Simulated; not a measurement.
**MnAu: structure types compared**

Which of 2 starting structures gives the lowest energy for MnAu? Each is relaxed alike.

Computed with an electronic-structure code (DFT PBE, scalar-relativistic, plane waves, PAW, unless a step's input says otherwise).

1 further run of the same task is left out (it didn't finish).

### Step 1. The system as given

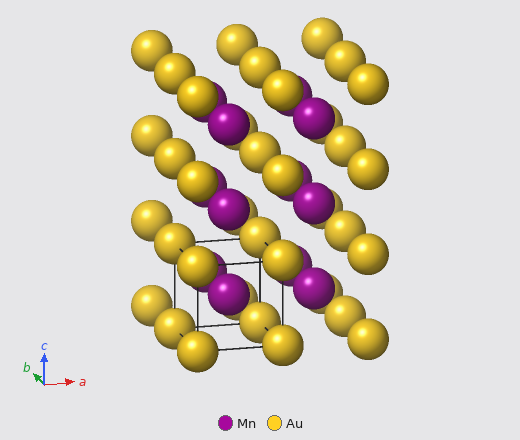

Start, viewed slightly off an axis; manganese purple, gold amber. 2×2×3 cells are drawn. Atoms on the faces are drawn again on the opposite ones.

As a file:

```cif
data_structure
_symmetry_space_group_name_H-M 'Pm-3m'
_symmetry_Int_Tables_number 221
_cell_length_a 3.2078
_cell_length_b 3.2078
_cell_length_c 3.2078
_cell_angle_alpha 90.000
_cell_angle_beta 90.000
_cell_angle_gamma 90.000
_cell_volume 33.01
loop_
_atom_site_label
_atom_site_type_symbol
_atom_site_symmetry_multiplicity
_atom_site_Wyckoff_symbol
_atom_site_fract_x
_atom_site_fract_y
_atom_site_fract_z
_atom_site_occupancy
Mn1 Mn 1 b 0.50000 0.50000 0.50000 1
Au1 Au 1 a 0.00000 0.00000 0.00000 1
```

This is candidate A: structure listed in a database for this formula (Pm-3m, No. 221).

### Step 2. Quick check of gap, pressure and forces (candidate A)

File input.yaml:

```yaml
crystal:
  lattice:
    - [3.20775807, 0.0, 0.0]
    - [0.0, 3.20775807, 0.0]
    - [0.0, 0.0, 3.20775807]
  atoms:
    - { symbol: Mn, position: [0.5, 0.5, 0.5], spin: 4.0 }
    - { symbol: Au, position: [0.0, 0.0, 0.0] }
basis:
  ecutwfc: 420
kpoints:
  mp_grid: { grid: [6, 6, 6] }
hamiltonian:
  xc: pbe
scf:
  occupations: { method: gaussian, width: 0.1 }
  lower_state_search: "off"
output:
  forces: true
  stress: true
  eigenvalues: true
  populations: true
magnetization:
  spin_polarized: true
```

Run with:

```console
$ dft run input.yaml --threads 1 --pin off --max-ram 2560MiB --backend cpu --events-out ev --progress --plain --runs-dir out
```

Standard output:

```text
Warning: RAYON_NUM_THREADS=1 ignored (pool sized by the plan → 1); use --threads N
Engine: dft, aarch64-unknown-linux-gnu
Pseudopotentials: kind: paw
Pseudopotential: Mn, paw, valence charge 15, recommended cutoff 420 eV (normal), Mn.paw
Pseudopotential: Au, paw, valence charge 19, recommended cutoff 420 eV (normal), Au.paw
Functional definition: PBE
  parameter kappa = 0.804
  parameter beta = 0.06672455060314922
  exchange = pbe_x(kappa = kappa, mu = beta*pi^2/3)
  correlation = pbe_c(beta = beta)
Crystal: 2 atoms, lattice volume = 33.007 Å³
Basis set: ecut = 420 eV, 619 PW (Γ), exchange–correlation on 48×48×48 points (8 copies of the dense FFT grid, shifted against one another)
Bands: 23, of which v1, the nominal top of the filled ones, is band 17 counted from 1 (16 counted from 0)
Symmetry: 48 space group operations
Space group: Pm-3m (ITA 221), of the structure as read, at distance tolerance 3.2e-5 Å
Magnetic group: BNS 221.92 (UNI 1594), of the structure as read, at distance tolerance 3.2e-5 Å
k-points: 20 of 216
Non-local potential: Mn, projectors of the file, l = 0: 3, l = 1: 2, l = 2: 3, l = 3: 1
Non-local potential: Au, projectors of the file, l = 0: 3, l = 1: 2, l = 2: 2, l = 3: 1
PAW form: soft (Blöchl's): semilocal exchange-correlation on the pseudo side does not see the compensation charge
PAW one-centre angular grid: Mn, 590 points (default); XC on 64 Gauss nodes
PAW one-centre angular grid: Au, 590 points (default); XC on 64 Gauss nodes
Initial density: superposition of atomic densities (chi_scale 0.1, normalization cell, long waves kept (reshape's long-wave potential 0.00 eV rms))
Starting moments: Σ|m| = 4 μB on 1 of 2 sites
Initial wavefunctions: pseudopotential atomic-orbital guess
Functional: x = pbe(κ = 0.804, μ = 0.2195149727645171), c = pbe(β = 0.06672455060314922)
SCF iter   1: F=—  HF=-17067.947883 eV  |F-HF|=—  |Δ(HF+E_count)|=         —  Δρ=5.73e-1 (↑2.44e-1 ↓5.73e-1)  dr2=2.77e2  dr2_m=1.31e1  M=0.389 μB ∫|m|=0.508 μB  β_m=0.30  ethr=3.10e-3  ⟨swp⟩=4.3  Hψ=3386  notcnv=0
preconditioner: auto → none  [metal: Δε(μ)=0.041 eV  Ē_g=8.947 eV  σ=0.100 eV  W_gap=0.22  n_scr=6 (ndim 8)  ℏωp=27.4 eV  f_vac=0.000  D(μ)=2.62/eV (n_scr^D=26)  sad-step TF]
SCF iter   2: F=—  HF=-17051.630093 eV  |F-HF|=—  |Δ(HF+E_count)|=    1.63e1  Δρ=1.99e-1 (↑1.99e-1 ↓1.00e-1)  dr2=2.13e1  dr2_m=7.81e-1  M=3.332 μB ∫|m|=3.437 μB  β_m=0.30  ethr=3.10e-3  ⟨swp⟩=4.0  Hψ=2590  notcnv=0  defer=42
SCF iter   3: F=—  HF=-17048.284096 eV  |F-HF|=—  |Δ(HF+E_count)|=    3.35e0  Δρ=5.67e-2 (↑4.14e-2 ↓5.67e-2)  dr2=2.26e0  dr2_m=6.66e-2  M=3.910 μB ∫|m|=4.020 μB  β_m=0.30  ethr=3.10e-3  ⟨swp⟩=3.8  Hψ=2325  notcnv=0  defer=38
SCF iter   4: F=—  HF=-17048.046346 eV  |F-HF|=—  |Δ(HF+E_count)|=   2.38e-1  Δρ=3.44e-2 (↑1.60e-2 ↓3.44e-2)  dr2=4.29e-1  dr2_m=9.99e-2  M=3.970 μB ∫|m|=4.087 μB  β_m=0.30  ethr=3.10e-3  ⟨swp⟩=2.2  Hψ=1582  notcnv=0  defer=39
SCF iter   5: F=—  HF=-17048.087285 eV  |F-HF|=—  |Δ(HF+E_count)|=   4.09e-2  Δρ=1.94e-2 (↑1.37e-2 ↓1.94e-2)  dr2=1.71e-2  dr2_m=8.13e-2  M=3.985 μB ∫|m|=4.110 μB  β_m=0.30  ethr=1.26e-3  ⟨swp⟩=2.9  Hψ=1729  notcnv=0  defer=39
SCF iter   6: F=—  HF=-17048.120336 eV  |F-HF|=—  |Δ(HF+E_count)|=   3.31e-2  Δρ=1.54e-2 (↑1.10e-2 ↓1.54e-2)  dr2=1.20e-2  dr2_m=5.17e-2  M=4.006 μB ∫|m|=4.137 μB  β_m=0.30  ethr=5.02e-5  ⟨swp⟩=2.0  Hψ=1542  notcnv=0  defer=38
Mixer restart at iter 6: flushing history
spin-set hold released at iteration 6 (the charge has settled, or the pull on large starting moments outlasts its swing): the magnetisation degrees of freedom join the quasi-Newton model from the next iteration; the mixer history was flushed
SCF iter   7: F=—  HF=-17048.133025 eV  |F-HF|=—  |Δ(HF+E_count)|=   1.27e-2  Δρ=1.13e-2 (↑1.13e-2 ↓9.82e-3)  dr2=1.83e-3  dr2_m=3.31e-2  M=4.015 μB ∫|m|=4.150 μB  β_m=0.57  ethr=3.51e-5  ⟨swp⟩=2.1  Hψ=1335  notcnv=0  defer=38
SCF iter   8: F=—  HF=-17048.166323 eV  |F-HF|=—  |Δ(HF+E_count)|=   3.33e-2  Δρ=1.26e-2 (↑6.17e-3 ↓1.26e-2)  dr2=1.22e-1  dr2_m=4.70e-3  M=4.055 μB ∫|m|=4.197 μB  β_m=0.17  ethr=5.39e-6  ⟨swp⟩=2.6  Hψ=1837  notcnv=0  defer=38  recentre
SCF iter   9: F=—  HF=-17048.142974 eV  |F-HF|=—  |Δ(HF+E_count)|=   2.33e-2  Δρ=7.00e-3 (↑6.87e-3 ↓7.00e-3)  dr2=1.64e-4  dr2_m=1.44e-2  M=4.039 μB ∫|m|=4.178 μB  β_m=0.48  ethr=5.39e-6  ⟨swp⟩=2.1  Hψ=2018  notcnv=0  defer=38
SCF iter  10: F=—  HF=-17048.149751 eV  |F-HF|=—  |Δ(HF+E_count)|=   6.78e-3  Δρ=5.64e-4 (↑4.20e-4 ↓5.64e-4)  dr2=2.57e-4  dr2_m=2.55e-5  M=4.083 μB ∫|m|=4.230 μB  β_m=0.59  ethr=4.83e-7  ⟨swp⟩=2.5  Hψ=1788  notcnv=0  defer=38
SCF iter  11: F=—  HF=-17048.149872 eV  |F-HF|=—  |Δ(HF+E_count)|=   1.21e-4  Δρ=3.36e-4 (↑3.36e-4 ↓1.08e-4)  dr2=2.44e-5  dr2_m=1.11e-5  M=4.087 μB ∫|m|=4.232 μB  β_m=0.75  ethr=4.83e-7  ⟨swp⟩=2.0  Hψ=1545  notcnv=0  defer=38
SCF iter  12: F=—  HF=-17048.149888 eV  |F-HF|=—  |Δ(HF+E_count)|=   1.61e-5  Δρ=1.10e-4 (↑1.10e-4 ↓9.29e-5)  dr2=1.42e-5  dr2_m=2.55e-7  M=4.089 μB ∫|m|=4.234 μB  β_m=0.62  ethr=7.16e-8  ⟨swp⟩=2.2  Hψ=1389  notcnv=0  defer=38
SCF iter  13: F=—  HF=-17048.149884 eV  |F-HF|=—  |Δ(HF+E_count)|=   3.79e-6  Δρ=2.74e-5 (↑1.15e-5 ↓2.74e-5)  dr2=3.60e-7  dr2_m=7.94e-8  M=4.090 μB ∫|m|=4.235 μB  β_m=0.70  ethr=4.18e-8  ⟨swp⟩=2.3  Hψ=1364  notcnv=0  defer=38
iter 14 met the thresholds in force, and the SCF goes on: an eigenvalue changes by 1.31 meV, over its tolerance of 0.50 meV (output.eigenvalues, Limitations)
SCF iter  14: F=-17048.149884 eV  HF=-17048.149884 eV  |F-HF|=3.34e-8  |Δ(HF+E_count)|=   1.11e-7  Δρ=1.14e-5 (↑5.77e-6 ↓1.14e-5)  dr2=6.34e-8  dr2_m=1.15e-8  M=4.090 μB ∫|m|=4.235 μB  β_m=0.85  ethr=2.94e-10  ⟨swp⟩=7.9  Hψ=4289  notcnv=0
SCF iter  15: F=-17048.149884 eV  HF=-17048.149884 eV  |F-HF|=1.26e-9  |Δ(HF+E_count)|=   1.75e-8  Δρ=1.34e-6 (↑9.19e-7 ↓1.34e-6)  dr2=1.83e-9  dr2_m=1.19e-10  M=4.090 μB ∫|m|=4.235 μB  ethr=1.86e-10  ⟨swp⟩=2.0  Hψ=2765  notcnv=0
SCF 1 converged in 15 iterations: F = -17048.149884 eV  dr2 = 1.83e-9
SCF converged after 15 iterations
an eigenvalue changed by more than its tolerance at an iteration that met the thresholds in force, so the SCF went on 1 time: the last check found none over its tolerance
Magnetization: 4.0904 μB (19.0452 up, 14.9548 down)
Absolute magnetization: 4.2359 μB (∫|ρ↑−ρ↓|, with the PAW one-centre terms)
Spin contamination: 0.1270 ħ² per cell (⟨S²⟩ above its minimum at these occupations)
Per-site moments (μB) at R_I (Å): [(3.9058361639759744, 1.1459249908484985), (0.09262930407468437, 1.1459249908484985)]
Free energy (F): -17048.149884 eV
Harris-Foulkes:  -17048.149884 eV  (|F-HF|=1.26e-9)
Internal energy: -17048.140947 eV  (E = F + TS)
E sigma→0 (E₀):  -17048.145415 eV
Entropy (-TS):   -0.008937 eV (-4.469 meV/atom)
Fermi energy:    17.493020 eV
--- Per-component energies (eV) ---
  E_band       = -480.795637
  E_kinetic    = 904.497447
  E_local      = -3709.276708  (includes V_loc(G=0)·N_el)
  E_nonlocal   = 321.569425
  E_hartree    = 1543.833811
  E_xc         = -340.249589
  E_vxc        = -418.772416  (∫ρ·V_xc dr)
  E_paw        = -11010.709423  (= ΣΔE_a)
  E_vpaw       = -666.483305  (= ΣTr[D̂ρ^β])
  E_aug_tail   = 0.001463  (compensation charges beyond the density's cutoff)
  E_ewald      = -4757.807373
  E_smearing   = -0.008937  (= −TS)
  E_closure    = 0.000000  (closes the sum)
  Σ components = -17048.149884   (vs F -17048.149884, Δ=0.00e0)
--- Forces (eV/Å), atoms counted from 1 ---
  atom   1  Mn     0.00000000    -0.00000000    -0.00000000
  atom   2  Au    -0.00000000     0.00000000    -0.00000000
  max |Σ_I F_I| component: 2.38e-29 eV/Å
--- Stress (GPa, compression-positive) ---
        0.869927       0.000000       0.000000
        0.000000       0.869927       0.000000
        0.000000       0.000000       0.869927
  P = ⅓ Tr σ = 0.8699 GPa (8.699 kbar)
--- Band table (eV; the first three rows and the last of 40) ---
  k-point 0 ↑: bands = ["-88.5527", "-63.9285", "-39.9682", "-39.9682", "-39.9682", "-32.6629", "-32.6629", "-32.6629", "8.1909", "11.1703", "11.1703", "13.1101", "13.1101", "13.1101", "15.0770", "15.0770", "15.9683", "15.9683", "15.9683", "23.6246", "23.6246", "23.6246", "28.9283"]
  k-point 1 ↑: bands = ["-88.5525", "-63.9282", "-39.9758", "-39.9674", "-39.9674", "-32.6694", "-32.6627", "-32.6627", "8.6647", "11.3357", "11.4231", "13.0462", "13.0462", "13.2252", "14.8754", "15.1531", "15.6115", "15.6115", "15.8271", "21.1850", "24.5986", "24.5986", "29.5843"]
  k-point 2 ↑: bands = ["-88.5522", "-63.9274", "-39.9909", "-39.9660", "-39.9660", "-32.6822", "-32.6624", "-32.6624", "9.8785", "11.7417", "12.0202", "12.9188", "12.9188", "13.5026", "14.3943", "15.0305", "15.0305", "15.2885", "15.4978", "17.8427", "26.9743", "26.9743", "29.6868"]
  k-point 19 ↓: bands = ["-88.4640", "-59.7028", "-39.8911", "-39.8911", "-39.8911", "-28.5449", "-28.5449", "-28.5449", "11.7781", "11.7781", "11.7781", "14.5055", "14.5055", "16.2245", "16.2245", "16.2245", "19.6867", "19.6867", "20.5916", "24.3137", "24.3137", "24.3137", "24.5908"]
--- Löwdin populations: 2 sites ---
  site symbol       q [e]    m [muB]
     0     Mn     14.5861     4.0644
     1     Au     18.9584     0.0776
  spilling = 0.013399 (of n_electrons = 34.000000)
```

Wall time 4.5 s (1 thread of Arm Neoverse V1, shared host); peak memory 0.29 GiB.

Per atom:

| atom | moment in the atom's sphere (μB) | Löwdin electrons |
| --- | --- | --- |
| Mn1 | 3.91 | 14.59 |
| Au2 | 0.09 | 18.96 |

The Löwdin counts miss 0.46 of the 34 electrons, which the atomic orbitals do not span, so they are no charges.

From the probe: pressure 0.9 GPa, largest force 0.00 eV/Å, gap on this mesh none (metal). By this gap the next run takes a mesh of 18×18×18.

(Continued in part 2 of 4.)
